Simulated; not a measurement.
# Hf on the Al site in AlAs: how the atoms around it move

Hf on the Al site in AlAs, a crystal with space group F4̄3m: charge state +1, in a supercell of 54 atoms. The atoms were relaxed with r²SCAN.

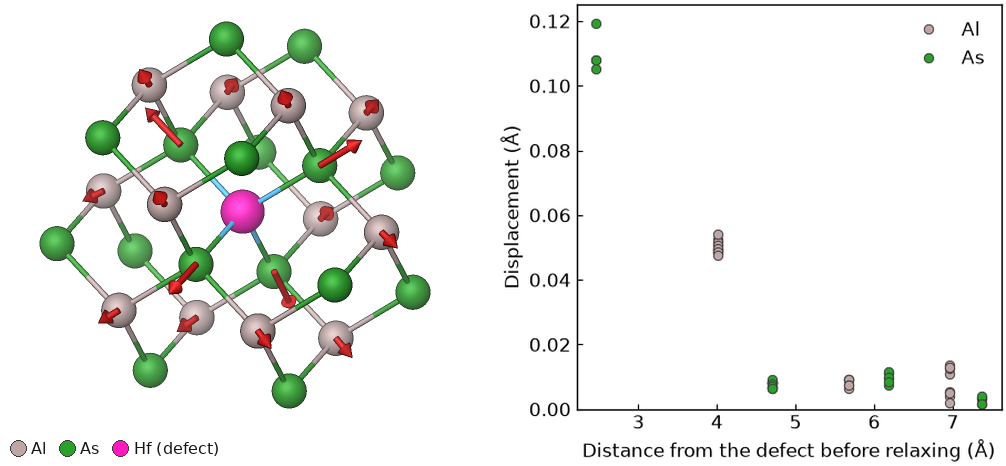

Left: the surroundings of the defect before relaxing, with arrows 13 times as long as the displacements. Right: how far each other atom moves.

The nearest neighbours of the Hf atom are four As. Their distance from it grows from 2.46 to 2.57 Å on average. The largest displacement of another atom is 0.12 Å; beyond 6.0 Å, half the shortest distance between a defect and its periodic image, no atom moves by more than 0.02 Å.

Measured cost: 11 min on 4 threads of Arm Neoverse V1, shared host (relaxation of atoms, r2SCAN, HfAl26As27, 54 atoms, charge +1, k-mesh 2×2×2, cutoff 500 eV).
